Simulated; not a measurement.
# Relaxation around Tl on the Ge site in Ge₃N₄

Tl on the Ge site in Ge₃N₄, a crystal with space group P6₃/m: charge state −2, in a supercell of 56 atoms whose total spin moment was set to 1 μB. The atoms were relaxed with PBEsol.

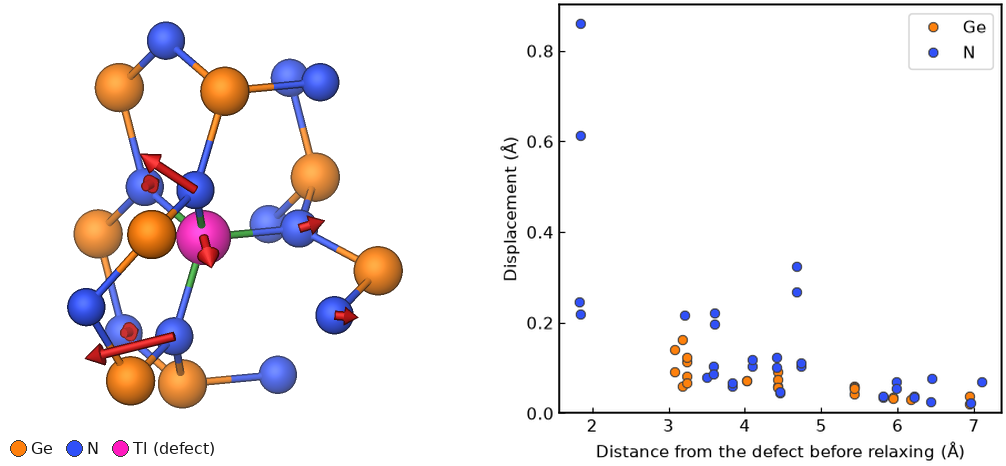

Left: the surroundings of the defect before relaxing, with arrows 2 times as long as the displacements. Right: how far each other atom moves.

The nearest neighbours of the Tl atom are four N. Their distance from it grows from 1.84 to 2.23 Å on average. They don't all do so alike: afterwards they lie between 2.15 and 2.30 Å away. Most of their motion is sideways. Tl itself leaves the site's centre by 0.40 Å. The largest displacement of another atom is 0.86 Å; beyond 4.0 Å, half the shortest distance between a defect and its periodic image, no atom moves by more than 0.33 Å.

The run (relaxation of atoms, PBEsol, spin-polarised, TlGe23N32, 56 atoms, charge -2, k-mesh 1×1×1, cutoff 420 eV) took 3.3 min on 4 threads of Intel Xeon Platinum 8559C (Emerald Rapids), shared host.
